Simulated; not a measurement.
# SnO2 (P4_2/mnm): Y_Sn, q = +1, part 2 of 2

How does the lattice of SnO2 (P4_2/mnm) respond to Y_Sn at charge +1, and which states lie at the filling edge? The model is a cell of 72 host atoms with 1 Sn taken out and 1 Y put in.

Plane-wave PAW DFT, r2SCAN; relaxation and single points of a defect supercell at fixed charge in a uniform background.

So far: The starting structure; Relaxing the atoms, r2SCAN.

### 3. Levels and charges at this geometry

Level of this step: plane-wave PAW DFT, r2SCAN; single point of a charged defect supercell on the structure relaxed with r2SCAN; PAW set soft_1.

Defect states can disperse in a cell of this size, so the energy is taken again at a 2×2×2 shifted mesh, on the relaxed structure. This run also reports how far each state near the gap is spread.

The sampling is now a 2×2×2 shifted mesh.

qp1.point/input.yaml

```yaml
crystal:
  checkpoint: "../qp1.relax.run"
  host: checkpoint
total_charge: 1
basis:
  ecutwfc: 500
  xc_grid: 2
hamiltonian:
  xc: r2scan
  pseudopotentials: { kind: paw, paw: { folder: soft_1 } }
kpoints:
  mp_grid: { grid: [2, 2, 2], shift: [0.5, 0.5, 0.5] }
scf:
  occupations: { method: fermi_dirac, width: 0.01 }
  max_iter: 80
output:
  forces: true
  eigenvalues: true
  charged_corrections:
    epsilon: [4.6, 4.6, 4.91]
    static_epsilon: [13.48, 13.48, 10.42]
    defect_position: [0.5, 0.5, 0.666667]
  eigenstates: { localisation: true }
  populations: true
  band_densities: [{ bands: [v1, v1] }, { bands: [c1, c1] }]
  write_density: true
  write_potential: true
  volumetric_format: npy
  elf: true
checkpoint:
  read: "../qp1.relax.run"
  write: "../qp1.point.run"
  compress: false
  write_wavefunctions: false
  write_every: 100000
```

Command:

```console
$ dft run input.yaml --threads 4 --pin off --max-ram 15073MiB --backend cpu --events-out ev --progress --plain --runs-dir out
```

Numbers of over 12 decimals in the logs are rounded to 6 here.

Log:

```text
[...]
crystal.checkpoint: the structure is that of <dir>, a `relax` run, at its step 4: its result, under r2scan at a charge of 1 e; 72 atoms read, 0 with a starting moment; crystal.structure_sha256 for this input is
[...]
Crystal: 72 atoms, lattice volume = 869.415 Å³
Basis set: ecut = 500 eV, 22119 PW (Γ), exchange–correlation on 144×144×144 points (8 copies of the dense FFT grid, shifted against one another)
Bands: 382, of which v1, the nominal top of the filled ones, is band 310 counted from 1 (309 counted from 0)
Symmetry: 1 space group operations
[...]
k-points: 4 of 8 (time reversal used)
[...]
Stability of the state it starts from, as read at its close in the unpolarized treatment: not read negative (Ritz values of 1 − χ₀K, real part plus size of imaginary part, from 1.0 to 1.2, by its mixing steps under no symmetry)
[...]
SCF iter   8: F=-170062.817752 eV  HF=-170062.817752 eV  |F-HF|=5.59e-9  |Δ(HF+E_count)|=   1.08e-9  Δρ=1.73e-6  dr2=2.29e-8  dr2_τ=2.27e-9  ethr=1.61e-11  ⟨swp⟩=11.2  Hψ=9814  notcnv=0
SCF 1 converged in 8 iterations: F = -170062.817752 eV  dr2 = 2.29e-8
[...]
SCF converged after 8 iterations
Free energy (F): -170062.817752 eV
[...]
Internal energy: -170062.817752 eV  (E = F + TS)
E sigma→0 (E₀):  -170062.817752 eV
Entropy (-TS):   -0.000000 eV (-0.000 meV/atom)
Fermi energy:    8.588242 eV
[...]
--- Forces (eV/Å), atoms counted from 1 ---
  atom   1  Sn    -0.00210119     0.00142136    -0.00227672
  atom   2  Sn     0.00342661     0.00631064     0.00680670
  [... 15 atoms left out ...]
  atom  18  O     -0.00993679    -0.01264271    -0.00597085
  [... 9 atoms left out ...]
  atom  28  O      0.01332079     0.00494895     0.00624718
  [... 5 atoms left out ...]
  atom  34  O     -0.00586286    -0.00862812    -0.00734621
  [... 10 atoms left out ...]
  atom  45  O      0.00470553     0.00911745     0.00715440
  [... 5 atoms left out ...]
  atom  51  O     -0.01173529    -0.00496704    -0.00771113
  [... 1 atom left out ...]
  atom  53  O      0.00233713     0.00148423    -0.00131389
  [... 2 atoms left out ...]
  atom  56  Sn     0.00073847    -0.00190855     0.00355850
  [... 5 atoms left out ...]
  atom  62  Sn    -0.00192051     0.00157783    -0.00452391
  [... 5 atoms left out ...]
  atom  68  Y     -0.00036495     0.00126205    -0.00038823
  [... 2 atoms left out ...]
  atom  71  O      0.01168686     0.01219296     0.00295191
  [... 1 atom left out ...]
  max |Σ_I F_I| component: 1.02e-3 eV/Å
[...]
F Makov-Payne    = n/a  (the rows are of the electrons' constant alone; dft place-levels tells what screens the charge)
[...]
--- Band table (eV) ---
[...]
[... further k-points left out ...]
--- Löwdin populations: 72 sites ---
  site symbol       q [e]
     0     Sn     12.1292
     1     Sn     12.1257
  [... 15 atoms left out ...]
    17      O      6.8033
  [... 9 atoms left out ...]
    27      O      6.8082
  [... 5 atoms left out ...]
    33      O      6.8082
  [... 10 atoms left out ...]
    44      O      6.8081
  [... 5 atoms left out ...]
    50      O      6.8082
  [... 1 atom left out ...]
    52      O      6.8421
  [... 2 atoms left out ...]
    55     Sn     12.1181
  [... 5 atoms left out ...]
    61     Sn     12.1182
  [... 5 atoms left out ...]
    67      Y      9.7416
  [... 2 atoms left out ...]
    70      O      6.8034
  [... 1 atom left out ...]
  spilling = 0.004918 (of n_electrons = 620.000000)
--- Band densities, each state counted as filled ---
  window                                       electrons  max residual (eV)  cut levels
  bands: [v1, v1]                               2.000000             3.4e-9           0
  bands: [c1, c1]                               2.000000             9.6e-5           0
```

Elapsed: 3.7 min, on 4 threads of Arm Neoverse V1, shared host; peak memory 7.2 GiB.

Under r2SCAN at a 2×2×2 shifted mesh the largest force component on this structure is 0.01 eV/Å.

From eigenstates.tsv, first k-point; energies on the run's zero. The participation number counts the atoms that a state is spread over, of 72; bands count from 0.

| spin | band | energy (eV) | occupation | participation | largest share on | share |
| --- | --- | --- | --- | --- | --- | --- |
| both | 304 | 8.277 | 2.00 | 36.7 | O21 | 0.06 |
| both | 305 | 8.324 | 2.00 | 31.6 | O34 | 0.05 |
| both | 306 | 8.334 | 2.00 | 32.9 | O51 | 0.06 |
| both | 307 | 8.392 | 2.00 | 26.7 | O18 | 0.10 |
| both | 308 | 8.411 | 2.00 | 31.1 | O45 | 0.05 |
| both | 309 | 8.449 | 2.00 | 22.2 | O28 | 0.09 |
| both | 310 | 8.732 | 0.00 | 44.8 | O28 | 0.04 |
| both | 311 | 11.947 | 0.00 | 68.1 | Sn1 | 0.02 |
| both | 312 | 13.359 | 0.00 | 46.4 | Sn50 | 0.04 |
| both | 313 | 13.556 | 0.00 | 50.2 | Sn13 | 0.04 |
| both | 314 | 13.659 | 0.00 | 59.5 | Sn7 | 0.04 |

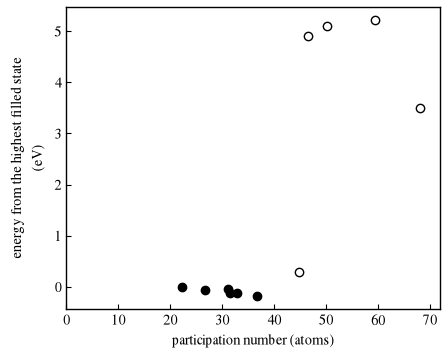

States next to the filling edge at the first k-point: energy against spread. Filled marks are occupied, open marks empty.

Under r2SCAN at the first k-point of a 2×2×2 shifted mesh, the highest filled state is spread over 22 of 72 atoms, and the lowest empty one, 0.28 eV above it, is spread over 45 of 72 atoms.

Löwdin populations of the atoms near the centre, and their excess over far atoms of the same element, which can also hold differences between inequivalent host sites (the log counts sites from 0):

| atom | distance from the centre (Å) | electrons | excess |
| --- | --- | --- | --- |
| Y68 | 0.01 | 9.742 | - |
| O18 | 2.17 | 6.803 | -0.041 |
| O71 | 2.18 | 6.803 | -0.041 |
| O28 | 2.21 | 6.808 | -0.037 |
| O45 | 2.21 | 6.808 | -0.037 |
| O34 | 2.22 | 6.808 | -0.036 |
| O51 | 2.22 | 6.808 | -0.037 |
| Sn62 | 3.22 | 12.118 | -0.009 |

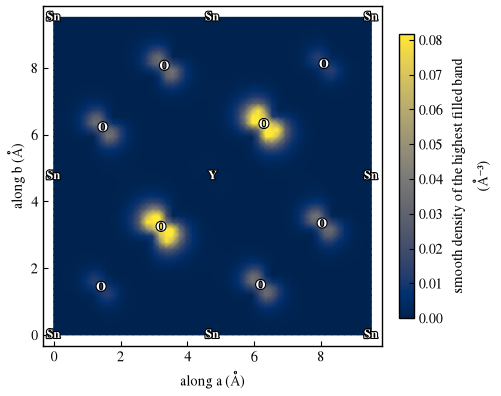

Smooth density of the highest filled band in the ab plane at fractional z = 0.667, through the centre, with atoms of Sn and O and Y within 0.45 Å of it.

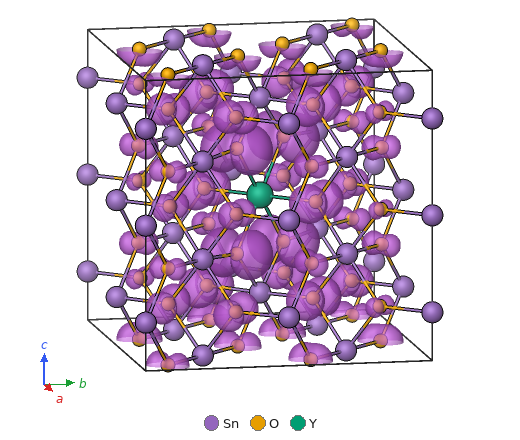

Surface of smooth density of the highest filled band = 0.0076 Å⁻³, which holds about 70 % of the integral of its size.

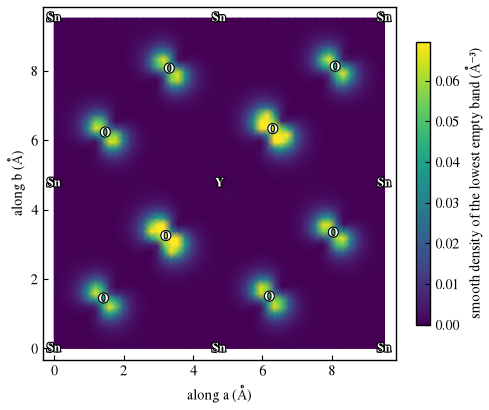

Smooth density of the lowest empty band in the ab plane at fractional z = 0.667, through the centre, with atoms of Sn and O and Y within 0.45 Å of it.

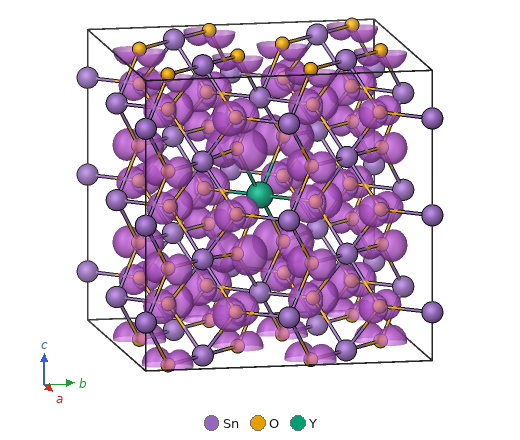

Surface of smooth density of the lowest empty band = 0.0073 Å⁻³, which holds about 70 % of the integral of its size.

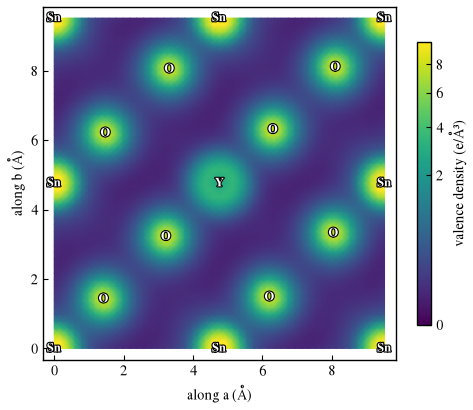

Valence density in the ab plane at fractional z = 0.667, through the centre, with atoms of Sn and O and Y within 0.45 Å of it. It is the smooth field of the valence electrons, not physical close to the nuclei. The colour scale is stretched toward low values.

From the caveats of place-levels on the r2SCAN run of this state at a 2×2×2 shifted mesh, each cut to its opening words:

- charge +1: it parts from the run at its places by a charge that spreads by about 4.4 Å along one vector (1.7 Å or more is wide), by its potential at epsilon [4.6, 4.6, [...]
- charge +1: a band-filling correction moves a carrier to the host's band edge, which changes its energy by -0.234 eV

### 4. Outcome

| Quantity | Value |
| --- | --- |
| charge | +1 |
| total moment | none, the run has no spin polarisation |
| energy gained in the first finished relaxation of this state as set up | 3.20 eV, from the randomly displaced start |
| largest displacement from the ideal sites | 0.16 Å |
| neighbours of Y68 | O 2.18, O 2.18, O 2.22, O 2.22, O 2.22, O 2.22 Å |
| move of Y68 off its site | 0.00 Å |
| highest filled state at the first k-point | spread over 22 of 72 atoms |
| lowest empty state at the first k-point | 0.28 eV above it, spread over 45 of 72 atoms |

In words: At charge +1 the cell relaxes by 3.20 eV from its start (a figure that depends in part on that start) in its first finished relaxation; after the last one (r2SCAN) atoms stand up to 0.16 Å from the ideal sites; at the first k-point the highest filled state is spread over 22 of 72 atoms and the lowest empty one lies 0.28 eV above it. place-levels (r2SCAN) holds charge +1 at 0 μB (lowest) and 2 μB (0.20 eV over the lowest), and puts (+1/0) at 0.00 eV (with band filling) above the valence top, with a gap of 1.80 eV. The energy fell by 3.198 eV from the randomly displaced start; against the sites as typed, O51 ends farthest off, by 0.16 Å, once the mean shift is taken out. Against a neutral run at the same places, place-levels reads the difference in charge as wide (4.45 Å where it is widest against the cell, wide from 1.66 Å); the carrier so read can be that of either run. Under r2SCAN at a 2×2×2 shifted mesh, the place-levels run that reads this state adds a band-filling term of -0.23 eV, which it does where it finds carriers beyond a band edge of the host. What this leaves open: r2SCAN makes the gap too small and tends to spread out bound carriers; spin–orbit coupling, which can matter with heavy atoms, is left out.

[Logs are printed without paths, hosts, clocks, repeated set-up lines and the standing remarks that a program may print on its own settings, such as how far it seeks lower states.]

[Hosts, paths, dates, database ids (printed as entryN), source tags and the programs' standing remarks are cut or masked in the printed files.]

[A defect's name tells the site on which it was built; relaxed atoms can leave that site.]

[For some hosts the program warned that the k-mesh of the response run may be too coarse for force constants and the static dielectric constant; such warnings are not shown here.]
